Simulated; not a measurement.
# MgS: anisotropic transport of electrons

MgS (space group P6₃mc, No. 186), with a = 3.985 Å and c = 6.359 Å. The plot compares the c axis with directions perpendicular to it, at 300 K. Bands from the unnamed code (LDA, 18 × 18 × 10 k-points) were interpolated to a fine mesh. The curves assume rigid bands and one relaxation time τ for all carriers. The cell was relaxed with the same functional.

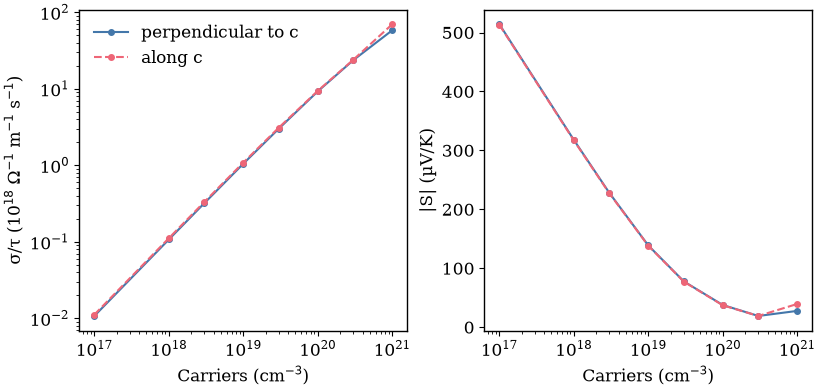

At 10²⁰ electrons per cm³ σ/τ is nearly the same in both directions, and |S| is 37 µV/K in both. The ratio is that of σ/τ; a relaxation time that depends on direction would change it. MgS normally takes another structure (Fm3̄m).

Values given without a source come from calculations.

Wall times in the study that this comes from, which may hold more runs than are used here (unnamed code, LDA, MgS, 4 atoms, k-mesh 6×6×4, cutoff 420 eV), all on 2 threads of Arm Neoverse V1, shared host:

| run | dense mesh | runs | wall time |
| --- | --- | --- | --- |
| SCF | – | 1 | 1.6 s |
| cell relaxation | – | 2 | 6.9 to 8.7 s each |
| SCF, dense-mesh levels and bands, from a saved state | 18×18×10 | 1 | 24 s |
| SCF and states at listed k-points, from a saved state | – | 3 | 3.7 to 15 s each |
